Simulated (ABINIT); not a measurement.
A series of runs on PtSe2 (P-3m1).

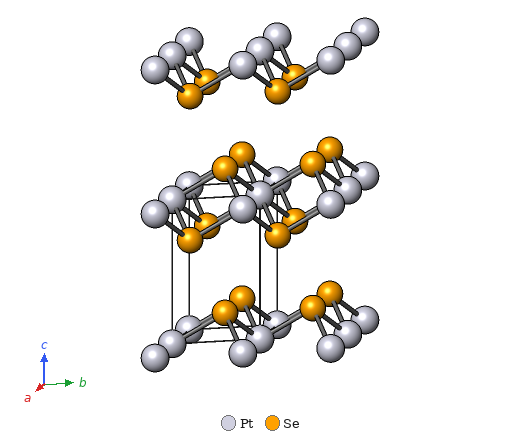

The structure (platinum light grey, selenium orange). Bonds to atoms that aren't drawn are left out. 2×2×2 cells are drawn. Some periodic images of atoms are drawn too.

```cif
data_structure
_symmetry_space_group_name_H-M 'P 1'
_symmetry_Int_Tables_number 1
_cell_length_a 3.7173
_cell_length_b 3.7173
_cell_length_c 5.8201
_cell_angle_alpha 90.000
_cell_angle_beta 90.000
_cell_angle_gamma 120.000
_cell_volume 69.65
loop_
_atom_site_label
_atom_site_type_symbol
_atom_site_fract_x
_atom_site_fract_y
_atom_site_fract_z
_atom_site_occupancy
Pt1 Pt 0.00000 0.00000 0.00000 1
Se2 Se 0.66667 0.33333 0.77461 1
Se3 Se 0.33333 0.66667 0.22539 1
```

The cell and positions are those that the Materials Project relaxed with its own functionals (PBE, PBE+U or r2SCAN), kept fixed. Spin-orbit coupling is left out unless a run names it.

G0W0 on LDA (3×3×2 mesh, Godby-Needs plasmon pole), bands and screening cutoff raised together. Program: ABINIT 10.8.3.

```csv
run,1000 / bands,G0W0 gap (eV)
"549 bands, screening to 274.8 eV",1.821,1.271
"272 bands, screening to 164.9 eV",3.676,1.289
"188 bands, screening to 123.5 eV",5.319,1.283
"135 bands, screening to 93.3 eV",7.407,1.235
"97 bands, screening to 68.6 eV",10.31,1.196
```

Fit the values against 1000 / bands by a straight line and predict the withheld run, 388 bands, screening to 214.4 eV (1000 / bands = 2.577). How good is the prediction?

Least squares: the means are x = 5.707 and y = 1.255 eV; Σ(x − x̄)(y − ȳ) = -0.4476 and Σ(x − x̄)² = 43.44, so the slope is -0.0103.

G0W0: 1.314 −0.01030 x eV, with an r.m.s. residual of 0.017 eV. It predicts 1.287 eV; the run gave 1.286 eV, a miss of −0.001 eV, 1 % of the range of the series. The miss is well under the scatter of the fit, which is partly luck.

With all rows in place the slope between neighbours lies between -0.02299 and +0.01985, so the series is no line and its intercept is not to be trusted.

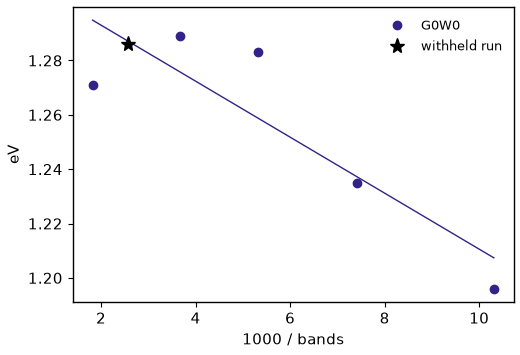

The fit and the withheld run.

Limits: not at the basis limit; no spin polarisation; d states lean on the start; no spin-orbit coupling; coarse k mesh.

Measured cost of this study's runs, whether or not they are used above (ABINIT, LDA, PtSe2, 3 atoms, cutoff 48 Ha), all on 4 MPI ranks of Arm Neoverse V1, shared host:

| run | k-mesh | bands | screening cutoff | frequencies | wall time |
| --- | --- | --- | --- | --- | --- |
| SCF | 6×6×4 | – | – | – | 1.7 min |
| states at fixed density | 3×3×2 | 603 | – | – | 16 min |
| screening | 3×3×2 | 97 | 2.5 Ha | plasmon pole | 31 s |
| G0W0 self-energy | 3×3×2 | 97 | 2.5 Ha | plasmon pole | 8.1 s |
| screening | 3×3×2 | 135 | 3.4 Ha | plasmon pole | 49 s |
| G0W0 self-energy | 3×3×2 | 135 | 3.4 Ha | plasmon pole | 11 s |
| screening | 3×3×2 | 188 | 4.5 Ha | plasmon pole | 78 s |
| G0W0 self-energy | 3×3×2 | 188 | 4.5 Ha | plasmon pole | 22 s |
| screening | 3×3×2 | 272 | 6.1 Ha | plasmon pole | 2.2 min |
| G0W0 self-energy | 3×3×2 | 272 | 6.1 Ha | plasmon pole | 49 s |
| screening | 3×3×2 | 388 | 7.9 Ha | plasmon pole | 5 min |
| G0W0 self-energy | 3×3×2 | 388 | 7.9 Ha | plasmon pole | 2.9 min |
| screening | 3×3×2 | 549 | 10.1 Ha | plasmon pole | 9.3 min |
| G0W0 self-energy | 3×3×2 | 549 | 10.1 Ha | plasmon pole | 7 min |

Each time is that of one step. Some steps read the files of earlier runs, which need not all be listed here.

[Paths, hosts, dates, memory and timing lines, banners, echoed tables and standing remarks are left out of the program output.]

[Logs are printed without paths, hosts, clocks, repeated set-up lines and the standing remarks that a program may print on its own settings, such as how far it seeks lower states.]

[Runs of the session that timed out or met a known fault of the program may be left out.]

[Hosts, paths, dates, database ids (printed as entryN), source tags and the programs' standing remarks are cut or masked in the printed files.]

[G0W0 gaps are taken among the corrected bands and points alone; a level outside them can change the order at an edge.]

[Where the unnamed code stands beside ABINIT at settings called matched, ABINIT's density can come from a denser mesh and the files from another edition; pairs whose starting gaps differed by over 0.03 eV were left out, so agreement reads better than it is.]
